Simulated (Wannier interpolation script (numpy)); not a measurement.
# Where the Berry curvature of Fe sits

Fe (space group Im3̄m, No. 229), a = 2.886 Å. The curvature comes from a PBE run with spin–orbit coupling in Quantum ESPRESSO, interpolated by Wannier functions on 7 × 7 × 7 k-points. The map shows the z component of the Berry curvature of the filled states on the plane through Γ at right angles to [−1 −1 1], over one repeat of the reciprocal lattice. x, y and z run along the cube edges. The majority spins point along +z; turning them round would reverse the colours.

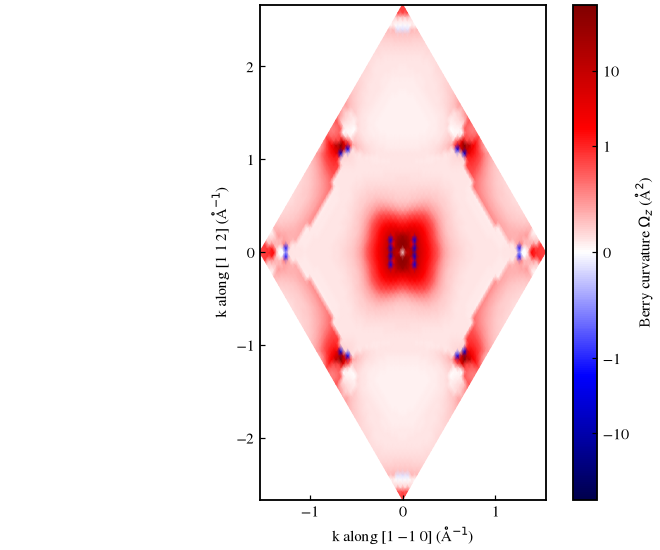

The curvature is very uneven: 1.1 % of the points hold half of its total size. Sampled on 61 × 61 points, the values run from −4.2 to 76 Å², and the colour scale is logarithmic away from zero. The points lie 0.051 Å⁻¹ apart; finer structure doesn't show, so thin lines can break up into dashes, and the extremes depend on the spacing. Large values arise where a filled and an empty band nearly touch. Sums over the zone, such as the Hall conductivity, therefore need dense meshes.

Values given without a source come from calculations.

Wall times in the study that this comes from, which may hold more runs than are used here (PBE, spin-orbit, Fe, 1 atom, cutoff 1047.6 eV), on shared hosts:

| program | run | k-mesh | hardware | wall time |
| --- | --- | --- | --- | --- |
| Quantum ESPRESSO's pw.x | SCF | 10×10×10 | 4 MPI ranks of Intel Xeon Platinum 8488C (Sapphire Rapids) | 25 s |
| Quantum ESPRESSO's pw.x | states at fixed density | 7×7×7 | 4 MPI ranks of Intel Xeon Platinum 8488C (Sapphire Rapids) | 74 s |
| Wannier interpolation script | sums over meshes up to 154×154×154 | 7×7×7 | 4 threads of Intel Xeon Platinum 8488C (Sapphire Rapids) | 2 min |

Each time is that of one step. Some steps read the files of earlier runs, which need not all be listed here.
